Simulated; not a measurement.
# Relaxation around Cl on the S site in Y₂S₃

Cl on the S site in Y₂S₃, a crystal with space group Pnma: charge state +1, in a supercell of 80 atoms. The atoms were relaxed with PBEsol.

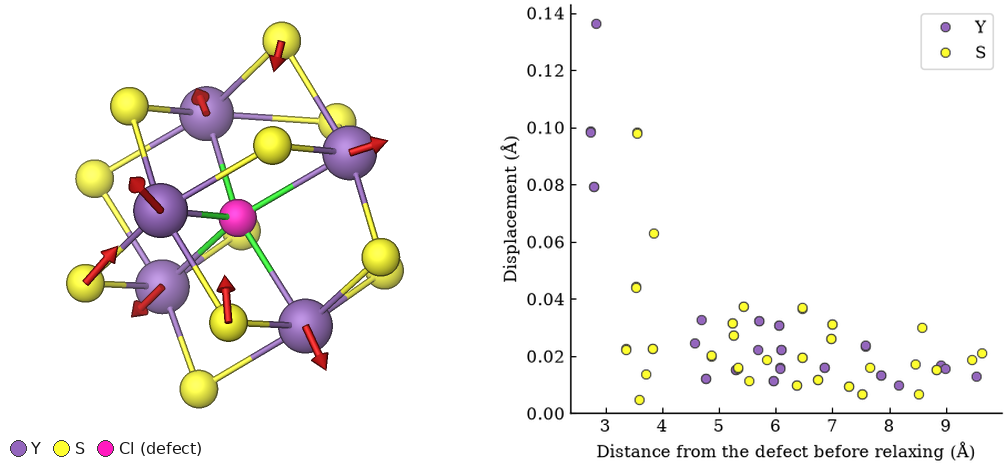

Left: the surroundings of the defect before relaxing, with arrows 11 times as long as the displacements. Right: how far each other atom moves.

The nearest neighbours of the Cl atom are five Y. Their distance from it grows from 2.78 to 2.87 Å on average. The largest displacement of another atom is 0.14 Å; beyond 5.1 Å, half the shortest distance between a defect and its periodic image, no atom moves by more than 0.04 Å.

Cost of the run (relaxation of atoms, PBEsol, Y32S47Cl, 80 atoms, charge +1, k-mesh 1×1×1, cutoff 420 eV): 77 s of wall time on 4 threads of Arm Neoverse V1, shared host.
